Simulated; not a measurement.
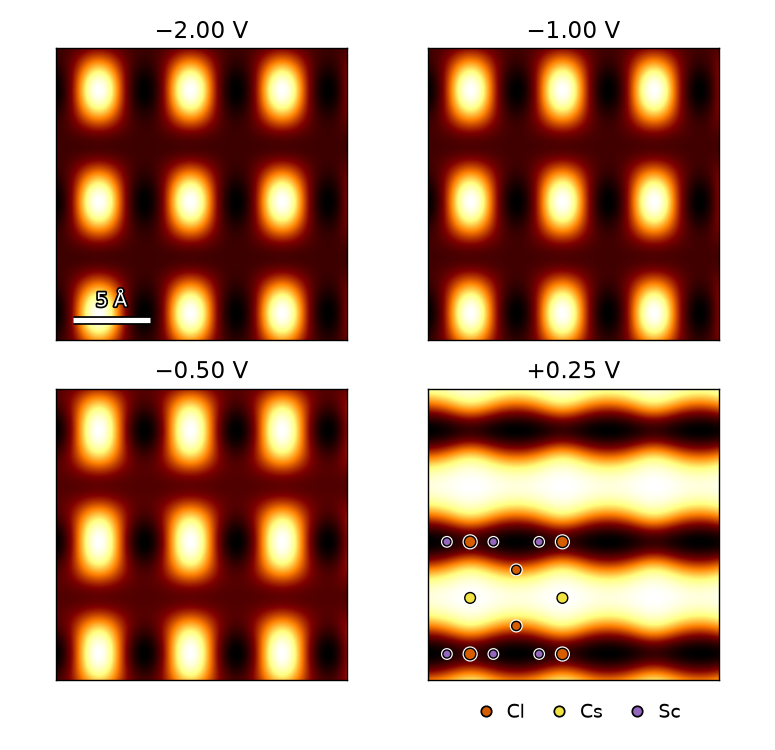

Constant-height images of CsScCl3(100) (P6_3/mmc bulk, 10 atomic planes (those closer than 0.6 Å count as one), 11 Å, ClCs-terminated) at 4 sample biases, each on its own colour scale; the last has the atoms seen from above drawn over one corner (deeper ones smaller).

Model: Tersoff–Hamann, s-wave tip, no tip–sample forces. Bias windows are sharp sums over the levels of the k mesh.

The calculation used DFT PBEsol, scalar-relativistic, plane waves, PAW. Cutoff 420 eV, 10 × 8 k-points, Gaussian smearing 0.05 eV, dipole correction. The slab is a cut without reconstruction beyond its cell, at the source's lattice constants, with its lower half held fixed and the rest relaxed. No spin polarisation. The run warns that the functional's potential is rough in the thin density of the vacuum, where the tip is; weak contrasts and barriers may feel it.

```xyz
20
Lattice="6.0450 0.0000 0.0000 0.0000 7.3500 0.0000 0.0000 0.0000 30.6088" Properties=species:S:1:pos:R:3 pbc="T T T"
Cs    4.5337    0.0000   10.0000
Cl    4.5337    3.6750   10.0709
Cl    1.5112    5.4511   11.0963
Cl    1.5112    1.8989   11.0963
Sc    0.0000    3.6750   12.1218
Sc    3.0225    3.6750   12.1218
Cl    4.5337    1.8989   13.1472
Cl    4.5337    5.4511   13.1472
Cl    1.5112    3.6750   14.1727
Cs    1.5112    0.0000   14.2435
Cs    4.5337    3.6750   16.3423
Cl    4.5337    0.0000   16.4050
Cl    1.5112    1.7752   17.4132
Cl    1.5112    5.5748   17.4132
Sc   -0.0115    0.0000   18.4902
Sc    3.0340    0.0000   18.4902
Cl    4.5337    5.5135   19.4728
Cl    4.5337    1.8365   19.4728
Cl    1.5112    0.0000   20.5338
Cs    1.5112    3.6750   20.2723
```

### How do the images change with bias?

```
   bias  height (Å)  bright/dark  brightest over
−2.00 V         4.0          5.3    top Cl atoms
−1.00 V         4.0          5.2    top Cl atoms
−0.50 V         4.0            5    top Cl atoms
+0.25 V         4.0          6.7    top Cs atoms
```

The slab has states at the Fermi level, so this model gives a current down to small biases. Its work function (top face) is 1.45 eV.

Time and hardware: of two timed runs behind this (inputs of 20 atoms), the shorter needed 14 min of wall time and the longer 17 min, on 2 threads of Arm Neoverse N1. For example: PBEsol relaxation, 14 min. Launch command: `dft run input.yaml --threads 2 --pin off --max-ram 4423MiB --backend cpu --events-out ev --progress --plain --runs-dir out`. The hosts were shared, and the program was a development build.
